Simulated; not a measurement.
# BaH₄O₃ seen along its three axes

BaH₄O₃, orthorhombic, space group Pmc2₁ (No. 26); a = 3.884 Å, b = 6.233 Å and c = 6.821 Å. Cell and atoms were relaxed with PBEsol.

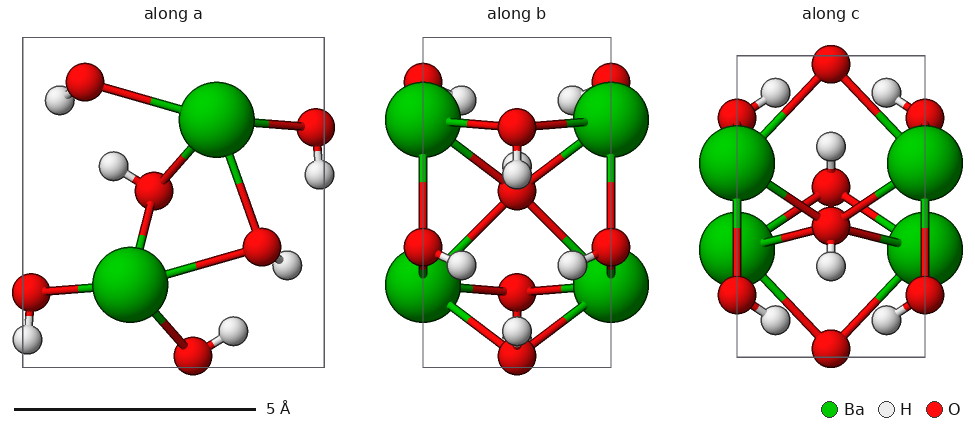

All three outlines are rectangles: b and c (6.23 by 6.82 Å) down a, a and c (3.88 by 6.82 Å) down b and a and b (3.88 by 6.23 Å) down c.

Atoms that lie behind one another merge in such a view: the 20 balls drawn show at 14 places down a, 20 places down b and 19 places down c.

Whether BaH₄O₃ takes this structure at room conditions isn't tested here.

The run (cell relaxation, PBEsol, BaH4O3, 16 atoms, k-mesh 7×5×4, cutoff 420 eV) took 5.2 min on 1 thread of Arm Neoverse V2, shared host.
